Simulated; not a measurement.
# RbFeF₃: magnetic order against temperature

RbFeF₃ (space group Pm3̄m, No. 221), a = 4.221 Å. Classical Heisenberg spins (768 of them), simulated by Monte Carlo with exchange couplings computed with PBEsol with a Hubbard term (U − J = 4.5 eV on Fe, a chosen value on which the result depends).

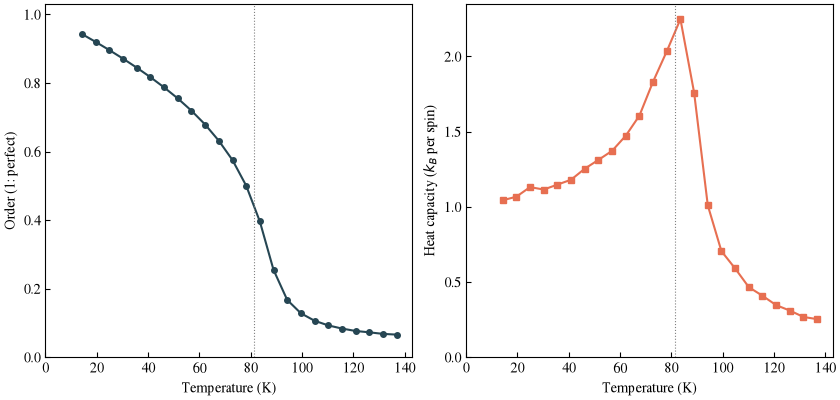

The heat capacity peaks near 81 K, where the antiferromagnetic order breaks down; the grid of temperatures makes this uncertain by some 5 K. Mean-field theory with the same couplings puts the transition at 119 K, about 50 % higher, because it leaves out the fluctuations of neighbouring spins. Couplings and temperature belong to the order that was computed; the real material may order differently. Above the peak a little order remains because the simulated piece of crystal is finite, and the scatter of the points is statistical. Towards low temperature the heat capacity tends to one k_B per spin, not to zero: the spins are classical vectors.

Whether RbFeF₃ takes this structure at room conditions isn't tested here.

The run (SCF, exchange couplings and bands, from a saved state, PBEsol+U, spin-polarised, RbFeF3, 10 atoms, k-mesh 3×6×6, cutoff 420 eV) took 10 min on 8 threads of Intel Xeon at 2.70GHz, shared host. The earlier runs whose files it reads are not counted.
